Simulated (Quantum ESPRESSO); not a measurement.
# The crystal structure of WO₃

WO₃, orthorhombic, space group Cmcm (No. 63), a = 5.469 Å, b = 5.488 Å and c = 7.498 Å. The picture shows the structure after relaxing cell and atoms with vdW-DF in Quantum ESPRESSO.

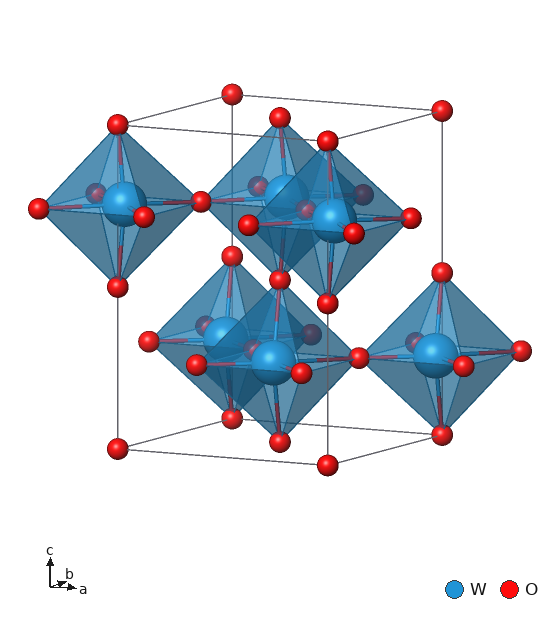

The W atoms sit inside the shaded polyhedra. Thin lines mark the conventional cell. Atoms beyond the cell are drawn where they complete the neighbours of those inside.

Each W has six O neighbours, four at 1.79–1.90 Å and two at 2.09 Å, at the corners of a distorted octahedron. The WO₆ octahedra share corners with one another. Each O is bound to two W. The bonds link all atoms into one three-dimensional net.

The conventional cell holds 4 formula units in 225.1 Å³, which makes a density of 6.84 g/cm³. The run says nothing on whether this crystal structure is the stable one.

Run time: 12 min on 4 MPI ranks of Arm Neoverse V1, shared host (Quantum ESPRESSO's pw.x, cell relaxation, vdW-DF-cx, WO3, 8 atoms, k-mesh 6×4×6, cutoff 612.3 eV).

[This study's Quantum ESPRESSO runs used version 7.5.]
